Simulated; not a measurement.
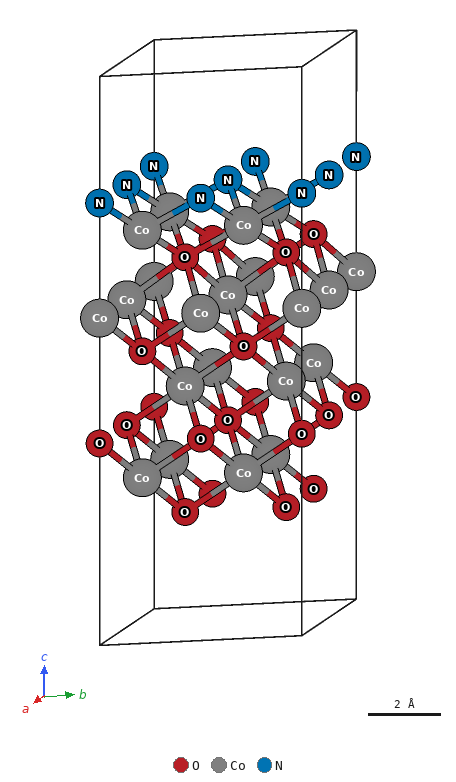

**Figure 1.** The starting structure (ball-and-stick view of the 2 × 2 repeat of the cell, with the vacuum cut short, seen slightly off an axis). An atom can appear more than once, as a periodic image. Near neighbours in the periodic cell (some may lie outside the picture): O has 3 Co at 2.08 Å; Co has 6 O at 2.07 to 2.14 Å; O has 6 Co at 1.97 to 2.14 Å; Co has 3 N at 1.97 Å and 3 O at 1.97 Å; N has 3 Co at 1.97 Å.

**Co$_{4}$NO$_{4}$: geometry relaxation (part 1 of 3)**

The run: geometry relaxation of Co$_{4}$NO$_{4}$ (slab, 9 atoms in the cell). Method and program: DFT PBEsol, scalar-relativistic, plane waves, PAW, spin-polarised.

The structure derives from an entry of the Crystallography Open Database. The input holds or restrains some coordinates. Forces given for the steps count only the free coordinates. It belongs to a series of runs on one base structure; here: N put at a hollow Co-O site. Figures and captions count atoms from 1; the log counts them from 0 in places.

Input:
```yaml
crystal:
  lattice:
    - [2.9464519439, 0.0, 0.0]
    - [-1.4732259719, 2.5517022344, 0.0]
    - [0.0, 0.0, 27.4201877831]
  atoms:
    - { symbol: O, position: [0.3333333333, 0.6666666667, 0.3099905831], spin: 0.11 }
    - { symbol: Co, position: [0.6666666667, 0.3333333333, 0.3538591364], spin: 0.15 }
    - { symbol: O, position: [0.0, 0.0, 0.3977276897], spin: 0.13 }
    - { symbol: Co, position: [0.3333333333, 0.6666666667, 0.441596243], spin: 2.59 }
    - { symbol: O, position: [0.6666666667, 0.3333333333, 0.4858723491], spin: 0.35 }
    - { symbol: Co, position: [0.0, 0.0, 0.52864957], spin: 2.62 }
    - { symbol: O, position: [0.3333333333, 0.6666666667, 0.576006873], spin: 0.36 }
    - { symbol: Co, position: [0.6666666667, 0.3333333333, 0.6123765909], spin: 2.35 }
    - { symbol: "N", position: [0.0, 0.0, 0.6488460712], spin: 3.0 }
basis:
  ecutwfc: 420
kpoints:
  mp_grid: { grid: [12, 12, 1] }
hamiltonian:
  xc: pbesol
scf:
  occupations: { method: gaussian, width: 0.1 }
output:
  forces: true
  eigenvalues: true
  populations: true
  write_density: true
  write_potential: true
  elf: true
  volumetric_format: npy
magnetization:
  spin_polarized: true
relax:
  adjacent_minimum: "off"
  f_tol: 0.03
  max_steps: 70
  constraints: [{ sites: [0, 1, 2, 3] }]
efield:
  axis: 3
  dipole_correction: true
  ramp_width: 0.04
```

Command:
```bash
dft run input.yaml --threads 2 --pin off --max-ram 5120MiB --backend cpu --events-out ev --progress --plain --runs-dir out
```

Log:
```
Engine: dft, x86_64-unknown-linux-gnu
Pseudopotentials: kind: paw
Pseudopotential: O, paw, valence charge 6, recommended cutoff 420 eV (normal), O.paw
Pseudopotential: Co, paw, valence charge 17, recommended cutoff 420 eV (normal), Co.paw
Pseudopotential: N, paw, valence charge 5, recommended cutoff 420 eV (normal), N.paw
Functional definition: PBEsol
  exchange = pbesol_x
  correlation = pbesol_c
Crystal: 9 atoms, lattice volume = 206.158 Å³
Basis set: ecut = 420 eV, 3943 PW (Γ), exchange–correlation on 40×40×384 points (8 copies of the dense FFT grid, shifted against one another)
Bands: 66, of which v1, the nominal top of the filled ones, is band 49 counted from 1 (48 counted from 0)
Symmetry: 6 space group operations
k-points: 19 of 144 (time reversal used)
Non-local potential: O, projectors of the file, l = 0: 2, l = 1: 2, l = 2: 1
Non-local potential: Co, projectors of the file, l = 0: 3, l = 1: 2, l = 2: 3, l = 3: 1
Non-local potential: N, projectors of the file, l = 0: 2, l = 1: 2, l = 2: 1
PAW form: soft (Blöchl's): semilocal exchange-correlation on the pseudo side does not see the compensation charge
PAW frozen core: O, regenerated for the run's functional, and the local potential with it (the file was generated under x = pbe(κ = 0.804, μ = 0.2195149727645171), c = pbe(β = 0.06672455060314922))
PAW frozen core: Co, regenerated for the run's functional, and the local potential with it (the file was generated under x = pbe(κ = 0.804, μ = 0.2195149727645171), c = pbe(β = 0.06672455060314922))
PAW frozen core: N, regenerated for the run's functional, and the local potential with it (the file was generated under x = pbe(κ = 0.804, μ = 0.2195149727645171), c = pbe(β = 0.06672455060314922))
PAW one-centre angular grid: O, 110 points (default); XC on 64 Gauss nodes
PAW one-centre angular grid: Co, 590 points (default); XC on 64 Gauss nodes
PAW one-centre angular grid: N, 110 points (default); XC on 64 Gauss nodes
Initial density: superposition of atomic densities (neutral atoms: chi_scale 0, normalization atom)
Starting moments: Σ|m| = 11.66 μB on 9 of 9 sites
Initial wavefunctions: pseudopotential atomic-orbital guess
Functional: x = pbesol(κ = 0.804, μ = 0.12345679012345678), c = pbesol(β = 0.046)
SCF iter   1: F=—  HF=-22971.074211 eV  |F-HF|=—  |Δ(HF+E_count)|=         —  Δρ=4.75e-2 (↑3.59e-2 ↓4.75e-2)  dr2=6.88e0  dr2_m=1.94e0  M=8.840 μB ∫|m|=8.877 μB  β_m=1.00  ethr=3.10e-3  p=0.000 e·Å  D=4.66e-6 V/Å  ΔV_dip=-0.00 eV  dr2_dipole=5.47e-1  V_vac-E_F(+/−)=5.73/5.73 eV  ⟨swp⟩=8.9  Hψ=12010  notcnv=0  defer=82
Mixer restart at iter 1: flushing history
efield: sawtooth ramp at fractional position 0.9594 (placed from the atoms, in the widest stretch of the axis that holds none; the zero of the levels goes with the place), width 0.0400; the density the first Hamiltonian is built on has a dipole p = 0.000 e·Å; the dipole correction subtracts the counter field D = 4.66e-6 V/Å, which shifts the + side's vacuum level by -0.00 eV against the − side's; the planar-averaged density in the ramp window peaks in size at 1.3e-5 e/Å³
preconditioner: auto → LDOS  [metal: Δε(μ)=0.015 eV  Ē_g=11.095 eV  σ=0.100 eV  W_gap=0.08  n_scr=20 (ndim 8)  ℏωp=20.9 eV  f_vac=0.575  D(μ)=13.63/eV (n_scr^D=156)]
spin=Collinear: LDOS preconditioning applied to the charge; magnetization (m = ρ↑ − ρ↓) channel mixes plain (no charge-response kernel on spin).
SCF iter   2: F=—  HF=-22978.018612 eV  |F-HF|=—  |Δ(HF+E_count)|=    6.94e0  Δρ=2.82e-2 (↑2.82e-2 ↓2.43e-2)  dr2=3.89e0  dr2_m=4.45e-1  M=7.843 μB ∫|m|=7.932 μB  β_m=0.45  ethr=3.10e-3  p=0.007 e·Å  D=6.46e-3 V/Å  ΔV_dip=-0.18 eV  dr2_dipole=1.75e-1  V_vac-E_F(+/−)=5.76/5.94 eV  ⟨swp⟩=2.2  Hψ=4292  notcnv=0  defer=307
density mixer auto → msr1: a metal under ldos (density of states about μ 3.38 of a free-electron gas's, 20 screened modes)
SCF iter   3: F=—  HF=-22983.895277 eV  |F-HF|=—  |Δ(HF+E_count)|=    5.88e0  Δρ=1.75e-2 (↑1.75e-2 ↓1.28e-2)  dr2=4.45e-1  dr2_m=3.32e-1  M=7.000 μB ∫|m|=7.303 μB  β_m=0.72  ethr=3.10e-3  p=0.021 e·Å  D=1.83e-2 V/Å  ΔV_dip=-0.50 eV  dr2_dipole=1.50e-2  V_vac-E_F(+/−)=6.30/6.80 eV  ⟨swp⟩=2.5  Hψ=4184  notcnv=0  defer=308
SCF iter   4: F=—  HF=-22985.359669 eV  |F-HF|=—  |Δ(HF+E_count)|=    1.46e0  Δρ=1.19e-2 (↑1.19e-2 ↓6.90e-3)  dr2=5.80e-1  dr2_m=1.22e-1  M=7.000 μB ∫|m|=7.207 μB  β_m=0.77  ethr=4.59e-4  p=0.048 e·Å  D=4.19e-2 V/Å  ΔV_dip=-1.15 eV  dr2_dipole=1.78e-1  V_vac-E_F(+/−)=6.86/8.01 eV  ⟨swp⟩=2.7  Hψ=4770  notcnv=0  defer=348
SCF iter   5: F=—  HF=-22985.357100 eV  |F-HF|=—  |Δ(HF+E_count)|=   2.57e-3  Δρ=5.44e-3 (↑4.10e-3 ↓5.44e-3)  dr2=1.52e-1  dr2_m=3.73e-2  M=7.000 μB ∫|m|=7.156 μB  β_m=0.89  ethr=4.59e-4  p=0.032 e·Å  D=2.77e-2 V/Å  ΔV_dip=-0.76 eV  dr2_dipole=4.56e-2  V_vac-E_F(+/−)=7.09/7.84 eV  ⟨swp⟩=2.2  Hψ=3650  notcnv=0  defer=357
SCF iter   6: F=—  HF=-22985.400056 eV  |F-HF|=—  |Δ(HF+E_count)|=         —  Δρ=7.35e-3 (↑7.35e-3 ↓4.00e-3)  dr2=5.91e-2  dr2_m=4.81e-2  M=6.998 μB ∫|m|=7.069 μB  β_m=0.89  ethr=1.57e-4  p=0.028 e·Å  D=2.44e-2 V/Å  ΔV_dip=-0.67 eV  dr2_dipole=1.46e-4  V_vac-E_F(+/−)=7.39/8.05 eV  ⟨swp⟩=2.0  Hψ=3703  notcnv=0  defer=357
SCF iter   7: F=—  HF=-22985.386150 eV  |F-HF|=—  |Δ(HF+E_count)|=   1.39e-2  Δρ=2.42e-3 (↑1.76e-3 ↓2.42e-3)  dr2=5.15e-2  dr2_m=3.91e-3  M=6.999 μB ∫|m|=7.068 μB  β_m=0.93  ethr=6.09e-5  p=0.014 e·Å  D=1.24e-2 V/Å  ΔV_dip=-0.34 eV  dr2_dipole=2.13e-2  V_vac-E_F(+/−)=7.38/7.72 eV  ⟨swp⟩=2.8  Hψ=4960  notcnv=0  defer=364
SCF iter   8: F=—  HF=-22985.389729 eV  |F-HF|=—  |Δ(HF+E_count)|=   3.58e-3  Δρ=2.84e-3 (↑2.46e-3 ↓2.84e-3)  dr2=3.53e-2  dr2_m=5.57e-4  M=6.999 μB ∫|m|=7.070 μB  β_m=0.70  ethr=5.31e-5  p=0.028 e·Å  D=2.46e-2 V/Å  ΔV_dip=-0.67 eV  dr2_dipole=9.13e-6  V_vac-E_F(+/−)=7.29/7.96 eV  ⟨swp⟩=2.3  Hψ=4698  notcnv=0  defer=366
SCF iter   9: F=—  HF=-22985.382782 eV  |F-HF|=—  |Δ(HF+E_count)|=   6.95e-3  Δρ=5.54e-4 (↑5.10e-4 ↓5.54e-4)  dr2=3.20e-4  dr2_m=4.56e-4  M=6.999 μB ∫|m|=7.070 μB  β_m=0.71  ethr=3.64e-5  p=0.024 e·Å  D=2.12e-2 V/Å  ΔV_dip=-0.58 eV  dr2_dipole=6.68e-6  V_vac-E_F(+/−)=7.30/7.88 eV  ⟨swp⟩=2.3  Hψ=4657  notcnv=0  defer=358
SCF iter  10: F=—  HF=-22985.382760 eV  |F-HF|=—  |Δ(HF+E_count)|=   2.17e-5  Δρ=2.36e-4 (↑2.17e-4 ↓2.36e-4)  dr2=1.81e-4  dr2_m=5.90e-5  M=6.999 μB ∫|m|=7.070 μB  β_m=0.79  ethr=3.30e-7  p=0.025 e·Å  D=2.15e-2 V/Å  ΔV_dip=-0.59 eV  dr2_dipole=3.30e-5  V_vac-E_F(+/−)=7.29/7.88 eV  ⟨swp⟩=3.0  Hψ=4658  notcnv=0  defer=357
SCF iter  11: F=—  HF=-22985.382771 eV  |F-HF|=—  |Δ(HF+E_count)|=   1.13e-5  Δρ=9.87e-5 (↑9.87e-5 ↓6.69e-5)  dr2=1.35e-5  dr2_m=7.27e-6  M=6.999 μB ∫|m|=7.071 μB  β_m=0.84  ethr=1.86e-7  p=0.024 e·Å  D=2.14e-2 V/Å  ΔV_dip=-0.59 eV  dr2_dipole=1.28e-7  V_vac-E_F(+/−)=7.29/7.88 eV  ⟨swp⟩=2.3  Hψ=3983  notcnv=0  defer=355
SCF iter  12: F=-22985.382767 eV  HF=-22985.382774 eV  |F-HF|=6.55e-6  |Δ(HF+E_count)|=   2.40e-6  Δρ=4.95e-5 (↑2.25e-5 ↓4.95e-5)  dr2=7.12e-6  dr2_m=9.27e-7  M=6.999 μB ∫|m|=7.071 μB  ethr=1.39e-8  p=0.024 e·Å  D=2.13e-2 V/Å  ΔV_dip=-0.59 eV  dr2_dipole=8.57e-7  V_vac-E_F(+/−)=7.29/7.88 eV  ⟨swp⟩=25.4  Hψ=29428  notcnv=0
SCF 1 converged in 12 iterations: F = -22985.382767 eV  dr2 = 7.12e-6
  greatest PAW one-centre occupation: 1.004 electrons in one spin orbital (limit 2), on the Co atom at site 5 (counted from 0), in its partial waves of l = 1
relax step   1: F+E_penalty+E_count = -22985.38276706 eV  Δ(F+E_penalty+E_count) = +0.000e0 eV  max|allowed force component| = 5.049e0 eV/Å  Δτ_max = 0.0000 Å  (12 SCF iters, dr2 threshold 2.25e-5 eV, accepted)
Initial density: handed on by an earlier stage of this run
Starting moments: Σ|m| = 11.66 μB on 9 of 9 sites; this step starts from the density that it was given
Initial wavefunctions: those handed on with the density
iter 1 solved again at ethr=5.09e-4 eV; its pass at ethr=3.10e-3 eV (dr2=4.93e-1 eV) is discarded
SCF iter   1: F=—  HF=-22985.807002 eV  |F-HF|=—  |Δ(HF+E_count)|=         —  Δρ=1.71e-2 (↑1.71e-2 ↓1.40e-2)  dr2=4.91e-1  dr2_m=4.03e-1  M=6.532 μB ∫|m|=6.607 μB  β_m=1.00  ethr=5.09e-4  p=0.024 e·Å  D=2.13e-2 V/Å  ΔV_dip=-0.59 eV  dr2_dipole=1.67e-1  V_vac-E_F(+/−)=7.21/7.80 eV  ⟨swp⟩=1.0  Hψ=8063  notcnv=0  defer=364
efield: sawtooth ramp at fractional position 0.9594 (handed on by an earlier solve), width 0.0400; the density the first Hamiltonian is built on has a dipole p = 0.024 e·Å; the dipole correction subtracts the counter field D = 2.13e-2 V/Å, which shifts the + side's vacuum level by -0.59 eV against the − side's; the planar-averaged density in the ramp window peaks in size at 3.1e-5 e/Å³
preconditioner: auto → LDOS  [metal: Δε(μ)=0.016 eV  Ē_g=11.217 eV  σ=0.100 eV  W_gap=0.09  n_scr=20 (ndim 8)  ℏωp=20.9 eV  f_vac=0.584  D(μ)=9.86/eV (n_scr^D=114)]
spin=Collinear: LDOS preconditioning applied to the charge; magnetization (m = ρ↑ − ρ↓) channel mixes plain (no charge-response kernel on spin).
SCF iter   2: F=—  HF=-22985.886372 eV  |F-HF|=—  |Δ(HF+E_count)|=   7.94e-2  Δρ=4.11e-3 (↑3.85e-3 ↓4.11e-3)  dr2=2.66e-1  dr2_m=2.52e-3  M=6.569 μB ∫|m|=6.638 μB  β_m=0.31  ethr=5.06e-4  p=0.030 e·Å  D=2.66e-2 V/Å  ΔV_dip=-0.73 eV  dr2_dipole=8.97e-2  V_vac-E_F(+/−)=7.11/7.84 eV  ⟨swp⟩=2.0  Hψ=3599  notcnv=0  defer=365
density mixer auto → msr1: a metal under ldos (density of states about μ 3.00 of a free-electron gas's, 20 screened modes)
SCF iter   3: F=—  HF=-22985.884481 eV  |F-HF|=—  |Δ(HF+E_count)|=   1.89e-3  Δρ=3.78e-3 (↑3.05e-3 ↓3.78e-3)  dr2=1.04e-1  dr2_m=1.21e-2  M=6.630 μB ∫|m|=6.696 μB  β_m=0.64  ethr=2.74e-4  p=0.035 e·Å  D=3.10e-2 V/Å  ΔV_dip=-0.85 eV  dr2_dipole=3.55e-2  V_vac-E_F(+/−)=7.01/7.86 eV  ⟨swp⟩=1.2  Hψ=2528  notcnv=0  defer=365
SCF iter   4: F=—  HF=-22985.897381 eV  |F-HF|=—  |Δ(HF+E_count)|=   1.29e-2  Δρ=1.23e-3 (↑1.13e-3 ↓1.23e-3)  dr2=8.47e-4  dr2_m=2.42e-3  M=6.763 μB ∫|m|=6.826 μB  β_m=0.82  ethr=1.07e-4  p=0.044 e·Å  D=3.85e-2 V/Å  ΔV_dip=-1.06 eV  dr2_dipole=2.55e-5  V_vac-E_F(+/−)=6.83/7.88 eV  ⟨swp⟩=1.7  Hψ=2932  notcnv=0  defer=365
SCF iter   5: F=—  HF=-22985.898571 eV  |F-HF|=—  |Δ(HF+E_count)|=   1.19e-3  Δρ=4.94e-4 (↑2.71e-4 ↓4.94e-4)  dr2=3.20e-4  dr2_m=1.89e-4  M=6.779 μB ∫|m|=6.843 μB  β_m=0.77  ethr=8.73e-7  p=0.044 e·Å  D=3.84e-2 V/Å  ΔV_dip=-1.05 eV  dr2_dipole=1.79e-5  V_vac-E_F(+/−)=6.82/7.87 eV  ⟨swp⟩=2.9  Hψ=5175  notcnv=0  defer=365
SCF iter   6: F=—  HF=-22985.898573 eV  |F-HF|=—  |Δ(HF+E_count)|=   1.91e-6  Δρ=2.39e-4 (↑2.39e-4 ↓1.49e-4)  dr2=8.05e-5  dr2_m=4.20e-5  M=6.783 μB ∫|m|=6.847 μB  β_m=0.81  ethr=3.30e-7  p=0.044 e·Å  D=3.91e-2 V/Å  ΔV_dip=-1.07 eV  dr2_dipole=3.63e-7  V_vac-E_F(+/−)=6.81/7.88 eV  ⟨swp⟩=2.7  Hψ=4529  notcnv=0  defer=365
SCF iter   7: F=—  HF=-22985.898577 eV  |F-HF|=—  |Δ(HF+E_count)|=   3.95e-6  Δρ=1.47e-4 (↑8.54e-5 ↓1.47e-4)  dr2=4.83e-5  dr2_m=9.27e-6  M=6.785 μB ∫|m|=6.849 μB  β_m=0.82  ethr=8.30e-8  p=0.044 e·Å  D=3.88e-2 V/Å  ΔV_dip=-1.06 eV  dr2_dipole=9.10e-7  V_vac-E_F(+/−)=6.81/7.87 eV  ⟨swp⟩=2.8  Hψ=4713  notcnv=0  defer=365
SCF iter   8: F=—  HF=-22985.898575 eV  |F-HF|=—  |Δ(HF+E_count)|=   1.97e-6  Δρ=6.63e-5 (↑3.06e-5 ↓6.63e-5)  dr2=1.01e-5  dr2_m=1.20e-6  M=6.785 μB ∫|m|=6.849 μB  β_m=0.70  ethr=4.98e-8  p=0.044 e·Å  D=3.91e-2 V/Å  ΔV_dip=-1.07 eV  dr2_dipole=1.86e-7  V_vac-E_F(+/−)=6.81/7.88 eV  ⟨swp⟩=2.4  Hψ=4001  notcnv=0  defer=365
SCF iter   9: F=-22985.898571 eV  HF=-22985.898577 eV  |F-HF|=5.77e-6  |Δ(HF+E_count)|=   1.98e-6  Δρ=3.39e-5 (↑1.76e-5 ↓3.39e-5)  dr2=5.69e-6  dr2_m=3.79e-7  M=6.785 μB ∫|m|=6.849 μB  ethr=1.04e-8  p=0.044 e·Å  D=3.90e-2 V/Å  ΔV_dip=-1.07 eV  dr2_dipole=8.02e-7  V_vac-E_F(+/−)=6.81/7.88 eV  ⟨swp⟩=22.8  Hψ=26800  notcnv=0
SCF 2 converged in 9 iterations: F = -22985.898571 eV  dr2 = 5.69e-6
```

Time and hardware: the PBEsol relaxation behind this (9 atoms in its input) took 5.2 min of wall time on 2 threads of Intel Xeon Platinum 8259CL (Skylake/Cascade Lake), with a peak memory of 0.84 GiB. The host was shared, and the program was a development build.
